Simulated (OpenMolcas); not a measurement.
Multiconfigurational calculation, with input and output: Ni²⁺

System: Ni²⁺, among 6 point charges of −1 e at 1.9 Å, octahedron (Oh), whose field is part of the energies.
Method: state-averaged CASSCF, active space 8 electrons in the shell 3d, basis ANO-RCC-VTZP, DKH2 scalar Hamiltonian, spin-orbit coupling by RASSI with atomic mean-field integrals (OpenMolcas).

### Results in brief

```tsv
quantity	value
outcome	converged
energy of the lowest spin-free term	−1521.57082 hartree
energy of the lowest spin-orbit level	−1521.57236 hartree
largest spread among components of a term	0.0 cm⁻¹
hardware	1 thread of Arm Neoverse V1, 24 GiB of memory available, shared host
wall time	5.6 s
```

### Remarks

Without dynamic correlation the splittings between terms come out too large, often by 20 to 50 %. Limits: point charges lack covalency, field too small at true ligand charges.

### Input
```
&GATEWAY
Coord
1

Ni 0.0 0.0 0.0
Basis=ANO-RCC-VTZP
Group=XYZ
NoMove
AngMom=0.0 0.0 0.0
AMFI
XField
3 Angstrom 0
1.900000 0.000000 0.000000 -1.000000
0.000000 1.900000 0.000000 -1.000000
0.000000 0.000000 1.900000 -1.000000
&SEWARD
&RASSCF
FileOrb=start.orb
Symmetry=1
Spin=3
nActEl=8 0 0
Inactive=3 6
Ras2=5 0
CIRoot=10 10 1
SDav=10
CIMx=300
Iter=120 100
PrWF=0.3
OrbListing=Nothing
MaxOrb=0
>>> COPY $Project.JobIph JOB001
&RASSCF
FileOrb=start.orb
Symmetry=1
Spin=1
nActEl=8 0 0
Inactive=3 6
Ras2=5 0
CIRoot=15 15 1
SDav=15
CIMx=300
Iter=120 100
PrWF=0.3
OrbListing=Nothing
MaxOrb=0
>>> COPY $Project.JobIph JOB002
&RASSI
NrOfJobIphs=2 10 15
1 2 3 4 5 6 7 8 9 10
1 2 3 4 5 6 7 8 9 10 11 12 13 14 15
IphNames
JOB001
JOB002
EJob
SpinOrbit
DIPRint=1.0
SOCoupling=1000.0
Subsets=2
Property=9
'ANGMOM' 1 'ANGMOM' 2 'ANGMOM' 3 'MLTPL  1' 1 'MLTPL  1' 2 'MLTPL  1' 3
'AMFI' 1 'AMFI' 2 'AMFI' 3
SOProperty=3
'ANGMOM' 1 'ANGMOM' 2 'ANGMOM' 3
```

The file start.orb holds starting orbitals from an earlier step. A driver script formed the levels outside the program, from RASSI's spin-orbit matrix and the active-space energies, averaged over the components of each term or state.

Launched with:
```bash
OMP_NUM_THREADS=1 MOLCAS_MEM=1689 MOLCAS_PROJECT=a pymolcas a.inp > a.log  # once for each step of the input, in one work folder
```

### Log (extracts)
```
--- SEWARD ---
Basis set label: NI.ANO-RCC...6S5P3D2F1G.

      Electronic valence basis set:
      ------------------
      Associated Effective Charge  28.000000 au
      Associated Actual Charge     28.000000 au
      Nuclear Model: Point charge

      Shell  nPrim  nBasis  Cartesian Spherical Contaminant
         s      21       6        X
         p      15       5        X
         d      10       3                 X
         f       6       2                 X
         g       4       1                 X
                  Relativistic Douglas-Kroll-Hess integrals:
                    - DKH order of Hamiltonian: 2
                    - DKH order of Properties : 0
                  Atomic mean-field integrals
--- RASSCF ---
Wave function specifications:
      -----------------------------

      Number of closed shell electrons          18
      Number of electrons in active shells       8
      Max number of holes in RAS1 space          0
      Max nr of electrons in RAS3 space          0
      Number of inactive orbitals                9
      Number of active orbitals                  5
      Number of secondary orbitals              45
      Spin quantum number                      1.0
      State symmetry                             1
Orbital specifications:
      -----------------------

      Symmetry species                           1   2
                                                ag  au
      Frozen orbitals                            0   0
      Inactive orbitals                          3   6
      Active orbitals                            5   0
      RAS1 orbitals                              0   0
      RAS2 orbitals                              5   0
      RAS3 orbitals                              0   0
      Secondary orbitals                        22  23
      Deleted orbitals                           0   0
      Number of basis functions                 30  29
      Number of CSFs                            10
      Number of root(s) required                10
      Iter CI   SX   CI       RASSCF       Energy    max ROT     max BLB   max BLB  Level Ln srch  Step   QN
          iter iter root      energy       change     param      element    value   shift minimum  type update
 Nr of preliminary CI iterations:   1
      Total energies have been shifted. Add                -1000.00 au
        1   1   10    0  -521.42502535    0.00E+00  -1.08E-01*   6  14 1  3.28E-01*  0.00   0.00    SX    NO
        2   1   11    0  -521.47986272   -5.48E-02*  5.89E-02    6  12 2  2.73E-01*  0.24   0.00    SX    NO
        3   1   11    0  -521.50059987   -2.07E-02*  5.04E-02    5  11 2 -2.00E-01*  0.00   0.00    SX    NO
        4   1   11    0  -521.50573542   -5.14E-03* -4.49E-02    6  12 2  1.78E-01*  0.20   0.00    SX    NO
        5   1   11    0  -521.51416481   -8.43E-03* -1.84E-02    6  12 2 -1.50E-01*  0.02   0.55    LS   YES
        6   1   10    0  -521.53089683   -1.67E-02* -1.41E-03    6  12 2 -1.47E-02*  0.09   1.09    QN   YES
        7   1    7    0  -521.53102012   -1.23E-04*  1.11E-04    6  12 2 -6.30E-04*  0.10   1.03    QN   YES
        8   1    7    0  -521.53102043   -3.13E-07* -3.85E-05    4  12 1 -9.84E-05   0.10   1.21    QN   YES
        9   1    5    0  -521.53102045   -1.85E-08* -4.41E-06    6  12 2  1.79E-05   0.10   1.08    QN   YES
       10   1    4    0  -521.53102045   -3.26E-10   6.16E-07    3  11 1 -3.62E-06   0.10   1.12    QN   YES
      Convergence after 10 iterations
       11   1    4    0  -521.53102045   -8.41E-12   6.16E-07    8  16 1  2.27E-07   0.10   1.12    QN   YES
      Natural orbitals and occupation numbers for root  1
      sym 1:   2.000000   2.000000   1.000000   2.000000   1.000000
      Natural orbitals and occupation numbers for root  2
      sym 1:   1.210902   1.789098   1.210902   2.000000   1.789098
      Natural orbitals and occupation numbers for root  3
      sym 1:   1.823991   2.000000   1.823991   1.176009   1.176009
::    RASSCF root number  1 Total energy:  -1521.57081772
::    RASSCF root number  2 Total energy:  -1521.56022832
::    RASSCF root number  3 Total energy:  -1521.56022832
::    RASSCF root number  4 Total energy:  -1521.56022832
::    RASSCF root number  5 Total energy:  -1521.55183480
::    RASSCF root number  6 Total energy:  -1521.55183480
::    RASSCF root number  7 Total energy:  -1521.55183480
::    RASSCF root number  8 Total energy:  -1521.46773247
::    RASSCF root number  9 Total energy:  -1521.46773247
::    RASSCF root number 10 Total energy:  -1521.46773247
--- RASSCF ---
Wave function specifications:
      -----------------------------

      Number of closed shell electrons          18
      Number of electrons in active shells       8
      Max number of holes in RAS1 space          0
      Max nr of electrons in RAS3 space          0
      Number of inactive orbitals                9
      Number of active orbitals                  5
      Number of secondary orbitals              45
      Spin quantum number                      0.0
      State symmetry                             1
Orbital specifications:
      -----------------------

      Symmetry species                           1   2
                                                ag  au
      Frozen orbitals                            0   0
      Inactive orbitals                          3   6
      Active orbitals                            5   0
      RAS1 orbitals                              0   0
      RAS2 orbitals                              5   0
      RAS3 orbitals                              0   0
      Secondary orbitals                        22  23
      Deleted orbitals                           0   0
      Number of basis functions                 30  29
      Number of CSFs                            15
      Number of root(s) required                15
      Iter CI   SX   CI       RASSCF       Energy    max ROT     max BLB   max BLB  Level Ln srch  Step   QN
          iter iter root      energy       change     param      element    value   shift minimum  type update
 Nr of preliminary CI iterations:   1
      Total energies have been shifted. Add                -1000.00 au
        1   1    7    0  -521.44416207    0.00E+00   3.78E-03    6  14 1 -1.07E-02*  0.09   0.00    SX    NO
        2   1   10    0  -521.44426866   -1.07E-04*  1.89E-03    4  12 2 -9.88E-03*  0.08   0.00    SX    NO
        3   1   10    0  -521.44427961   -1.10E-05*  1.90E-03    4  12 2  7.38E-03*  0.09   0.00    SX    NO
        4   1   10    0  -521.44428777   -8.15E-06* -1.71E-03    4  12 2 -7.06E-03*  0.08   0.00    SX    NO
        5   1   10    0  -521.44429414   -6.38E-06*  8.13E-04    4  12 2  6.40E-03*  0.09   0.52    LS   YES
        6   1    5    0  -521.44432802   -3.39E-05* -8.12E-06    4  12 1 -3.44E-05   0.09   1.00    QN   YES
        7   1    5    0  -521.44432802   -1.78E-09   1.23E-06    3  11 1  7.33E-06   0.09   1.14    QN   YES
      Convergence after  7 iterations
        8   1    5    0  -521.44432802   -5.07E-11   1.23E-06    6  14 1  5.87E-07   0.09   1.14    QN   YES
      Natural orbitals and occupation numbers for root  1
      sym 1:   1.938313   1.672200   1.247286   1.894914   1.247286
      Natural orbitals and occupation numbers for root  2
      sym 1:   1.731971   1.998085   1.247286   1.775371   1.247286
      Natural orbitals and occupation numbers for root  3
      sym 1:   1.957676   1.363471   1.485640   1.517545   1.675668
::    RASSCF root number  1 Total energy:  -1521.48872526
::    RASSCF root number  2 Total energy:  -1521.48872526
::    RASSCF root number  3 Total energy:  -1521.48190384
::    RASSCF root number  4 Total energy:  -1521.48190384
::    RASSCF root number  5 Total energy:  -1521.48190384
::    RASSCF root number  6 Total energy:  -1521.44566888
::    RASSCF root number  7 Total energy:  -1521.44360751
::    RASSCF root number  8 Total energy:  -1521.44360751
::    RASSCF root number  9 Total energy:  -1521.44360751
::    RASSCF root number 10 Total energy:  -1521.44041070
::    RASSCF root number 11 Total energy:  -1521.44041070
::    RASSCF root number 12 Total energy:  -1521.43783323
::    RASSCF root number 13 Total energy:  -1521.43783323
::    RASSCF root number 14 Total energy:  -1521.43783323
::    RASSCF root number 15 Total energy:  -1521.27094573
--- RASSI ---
SPIN-FREE ENERGIES:
  (Shifted by EMIN (a.u.) =      -1521.5708177176)

 SF State       Relative EMIN(au)   Rel lowest level(eV)    D:o, cm**(-1)      L_eff

     1             0.0000000000        0.0000000000              0.0000         3.0
     2             0.0105893995        0.2881522388           2324.1045         3.0
     3             0.0105893995        0.2881522388           2324.1045         3.0
     4             0.0105893995        0.2881522388           2324.1045         3.0
     5             0.0189829202        0.5165515743           4166.2694         3.0
     6             0.0189829202        0.5165515743           4166.2694         3.0
     7             0.0189829202        0.5165515743           4166.2694         3.0
    11             0.0820924548        2.2338494952          18017.2113         2.1
    12             0.0820924548        2.2338494952          18017.2113         2.1
    13             0.0889138738        2.4194697636          19514.3397         2.0
    14             0.0889138738        2.4194697636          19514.3397         2.0
    15             0.0889138738        2.4194697636          19514.3397         2.0
    10             0.1030852448        2.8050924135          22624.5961         1.0
     8             0.1030852448        2.8050924135          22624.5961         1.0
     9             0.1030852448        2.8050924135          22624.5961         1.0
    16             0.1251488378        3.4054733641          27466.9950         4.0
    17             0.1272102118        3.4615662065          27919.4143         4.0
    18             0.1272102118        3.4615662065          27919.4143         4.0
    19             0.1272102118        3.4615662065          27919.4143         4.0
    20             0.1304070205        3.5485558033          28621.0327         3.9
    21             0.1304070205        3.5485558033          28621.0327         3.9
    22             0.1329844907        3.6186923415          29186.7221         4.0
    23             0.1329844907        3.6186923415          29186.7221         4.0
    24             0.1329844907        3.6186923415          29186.7221         4.0
    25             0.2998719914        8.1599325811          65814.2948         0.0
     Dipole printing threshold changed to   1.00000000E+00
Eigenvalues of complex Hamiltonian:
   -----------------------------------
  (Shifted by EMIN (a.u.) =      -1521.5708177176)

 SO State       Relative EMIN(au)   Rel lowest level(eV)    D:o, cm**(-1)     J-value

     1            -0.0015470732        0.0000000000              0.0000         2.8
     2            -0.0015470732        0.0000000000              0.0000         3.0
     3            -0.0015470732        0.0000000000              0.0000         3.0
     4             0.0078128055        0.2546952728           2054.2559         3.0
     5             0.0078128055        0.2546952728           2054.2559         3.2
     6             0.0087079673        0.2790538686           2250.7212         2.2
     7             0.0087079673        0.2790538686           2250.7212         3.3
     8             0.0087079673        0.2790538686           2250.7212         3.3
     9             0.0118229568        0.3638170505           2934.3824         2.3
    10             0.0118229568        0.3638170505           2934.3824         2.3
    11             0.0118229568        0.3638170505           2934.3824         2.3
    12             0.0120911072        0.3711137934           2993.2346         2.4
    13             0.0143875256        0.4336025220           3497.2402         3.2
    14             0.0177787348        0.5258820266           4241.5246         2.7
    15             0.0177787348        0.5258820266           4241.5246         2.6
    16             0.0177787348        0.5258820266           4241.5246         2.6
    17             0.0219456843        0.6392704965           5156.0643         1.8
    18             0.0219456843        0.6392704965           5156.0643         2.1
    19             0.0219456843        0.6392704965           5156.0643         2.1
    20             0.0228012836        0.6625525399           5343.8466         1.4
    21             0.0228012836        0.6625525399           5343.8466         2.0
    22             0.0816233396        2.2631822250          18253.7957         1.2
    23             0.0816233396        2.2631822250          18253.7957         2.0
    24             0.0877531725        2.4299834765          19599.1385         1.7
    25             0.0877531725        2.4299834765          19599.1385         1.8
    26             0.0877531725        2.4299834765          19599.1385         1.3
    27             0.1024109483        2.8288418744          22816.1484         1.0
    28             0.1024109483        2.8288418744          22816.1484         2.0
    29             0.1030198432        2.8454107505          22949.7854         1.8
    30             0.1030198432        2.8454107505          22949.7854         1.8
    31             0.1030198432        2.8454107505          22949.7854         1.0
    32             0.1045902579        2.8881439113          23294.4516         0.6
    33             0.1045902579        2.8881439113          23294.4516         0.6
    34             0.1045902579        2.8881439113          23294.4516         1.0
    35             0.1058131458        2.9214203848          23562.8445         0.0
    36             0.1252328973        3.4498587461          27824.9873         3.2
    37             0.1272891084        3.5058111006          28276.2735         2.7
    38             0.1272891084        3.5058111006          28276.2735         3.8
    39             0.1272891084        3.5058111006          28276.2735         3.0
    40             0.1305086629        3.5934196415          28982.8840         3.4
    41             0.1305086629        3.5934196415          28982.8840         2.9
Weights of the five most important spin-orbit-free states for each spin-orbit state.

 SO State  Total energy (au)           Spin-free states, spin, and weights
 -------------------------------------------------------------------------------------------------------
    1        -0.001547       1 1.0  0.8925    4 1.0  0.0496    2 1.0  0.0394    3 1.0  0.0160    6 1.0  0.0009
    2        -0.001547       1 1.0  0.8925    3 1.0  0.0513    2 1.0  0.0343    4 1.0  0.0194    5 1.0  0.0008
    3        -0.001547       1 1.0  0.8925    3 1.0  0.0377    4 1.0  0.0360    2 1.0  0.0312    5 1.0  0.0009
    4         0.007813       4 1.0  0.5626    2 1.0  0.1777    3 1.0  0.1355    5 1.0  0.0624    6 1.0  0.0578
    5         0.007813       3 1.0  0.4484    2 1.0  0.4062    7 1.0  0.0792    6 1.0  0.0243    4 1.0  0.0212
    6         0.008708       4 1.0  0.4292    3 1.0  0.3936    7 1.0  0.0600    5 1.0  0.0582    2 1.0  0.0553
    7         0.008708       4 1.0  0.4430    2 1.0  0.3857    6 1.0  0.0587    7 1.0  0.0564    3 1.0  0.0495
    8         0.008708       2 1.0  0.4372    3 1.0  0.4350    6 1.0  0.0595    5 1.0  0.0569    4 1.0  0.0060
    9         0.011823       2 1.0  0.3956    4 1.0  0.3550    1 1.0  0.1042    3 1.0  0.0689    6 1.0  0.0346
   10         0.011823       3 1.0  0.3489    4 1.0  0.2459    2 1.0  0.2248    1 1.0  0.1042    5 1.0  0.0348
   11         0.011823       3 1.0  0.4018    4 1.0  0.2187    2 1.0  0.1991    1 1.0  0.1042    5 1.0  0.0306
   12         0.012091       2 1.0  0.3333    4 1.0  0.3333    3 1.0  0.3333    1 1.0  0.0000    6 1.0  0.0000
```

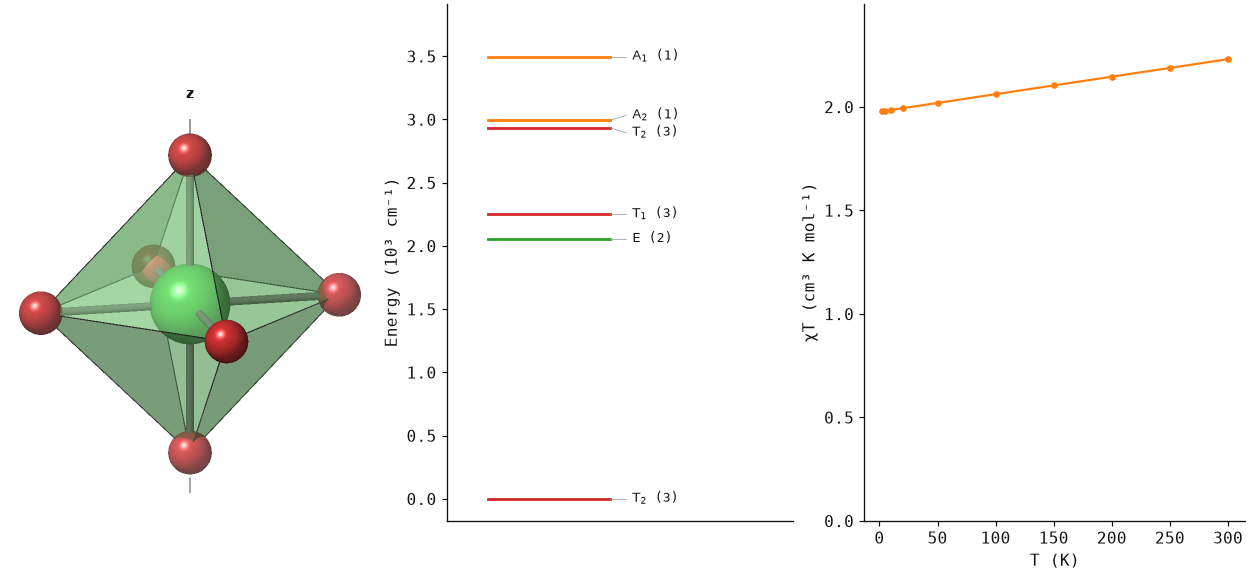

Fig. 1: Ni²⁺ (3d⁸) among 6 point charges of −1 e at 1.9 Å, arranged as: octahedron (Oh), with its levels and susceptibility. Labels give the representation in O, Td, D4 or D3 as the site allows (double group for half-integer spin) where it could be assigned and, in brackets, the degeneracy; spin-free states, where drawn, share the zero of the spin-orbit levels. Powder susceptibility by Van Vleck's formula. The ground level is T₂, 3-fold degenerate, 100 % from states of spin multiplicity 3. The next level lies at 2,050 cm⁻¹ (E). χT is 1.98 cm³ K mol⁻¹ at 2 K and 2.23 at 300 K, an effective moment of 4.22 μB.
